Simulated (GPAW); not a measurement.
# A resonance of the Cu K edge of Cu2O (Cuprite, Pn-3m) against bond length

The cell was scaled uniformly, with the atoms at fixed fractional places, and the Cu K spectrum of atom 1 (2 O at 1.84 Å (linear, site symmetry -3m) at V × 1) was computed each time (GPAW, PBE + U (Cu 5 eV), full core hole (charged cell), 12-atom cell with 6.0 Å between holes, 6×6×6 k points, dipole transitions, Gaussian full width 1.55 eV up to 4 eV, rising linearly to 3.5 eV at 25 eV). One of the maxima over 12 eV that can be followed through the series is drawn at random; its energy counts from each run's own zero, the lowest empty level, and is refined by a parabola through three grid points.

| volume | nearest distance R (Å) | maximum (eV) |
| --- | --- | --- |
| V × 0.94 | 1.807 | ? |
| V × 0.97 | 1.826 | 13.96 |
| V × 1 | 1.845 | 13.72 |
| V × 1.03 | 1.863 | 13.49 |
| V × 1.06 | 1.881 | 13.27 |

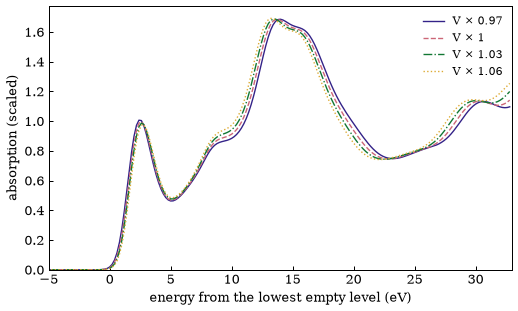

The spectra of the runs whose value is given.

The database entry behind the starting cell differs from later determinations by our own check (0.1 to 0.3 % short, probably kX units), so it need not match the best structure at ambient conditions.

Q: A scattering resonance should follow E = a + b/R². Fit this to the given rows and predict the maximum at V × 0.94.

With x = 1/R²: 0.29992, 0.29377, 0.28812 and 0.28263 Å⁻², mean 0.29111; the mean of E is 13.610 eV. Σ(x − x̄)(E − Ē) = 0.006618 and Σ(x − x̄)² = 0.0001655, so b = 40.0 eV Å² and a = 13.610 − 40.0 × 0.29111 = 1.97 eV. The line passes the given rows within 0.00 eV. At R = 1.807 Å, x = 0.30626 and E = 14.22 eV. The run gives 14.22 eV: the extrapolation misses by -0.00 eV, against a total move of 0.95 eV over the series. The offset a shouldn't be read as the rule's energy origin: the zero itself moves with volume. Over so small a range of R any smooth trend fits this form. The hole lies in one spin channel, while the script sums the empty states of both and takes the lower zero; where the two channels are split, this blurs and shifts the curve. The script folds with a Gaussian, whereas the core hole's own line is a Lorentzian, so the onset is too steep and the first peak too high.

Wall times in the study that this comes from, which may hold more runs than are used here (GPAW, PBE+U, spin-polarised, Cu2O, cutoff 500 eV), all on 4 MPI ranks of Intel Xeon Platinum 8488C (Sapphire Rapids), shared host:

| run | atoms | k-mesh | spectrum's k-mesh | empty bands | core hole | wall time |
| --- | --- | --- | --- | --- | --- | --- |
| SCF | 6 | 6×6×6 | – | – | – | 44 s |
| core-level spectrum | 12 | 4×4×4 | 6×6×6 | 95 | FCH | 5 min |
| core-level spectrum | 12 | 4×4×4 | 6×6×6 | 89 | FCH | 4.6 min |
| core-level spectrum | 12 | 4×4×4 | 6×6×6 | 92 | FCH | 4.9 min |
| core-level spectrum | 12 | 4×4×4 | 6×6×6 | 98 | FCH | 5 min |
| core-level spectrum | 12 | 4×4×4 | 6×6×6 | 100 | FCH | 5.1 min |

[Hosts, paths, dates, database ids (printed as entryN), source tags and the programs' standing remarks are cut or masked in the printed files.]

[Lists of maxima count a maximum above −3 eV only where it reaches 4 % of the highest in the window and stands out from its surroundings by 2 % of it (1.5 % where it reaches 55 %); shoulders and weaker maxima are passed over, and of the rest the first, up to two pre-edge ones and the few strongest are named.]
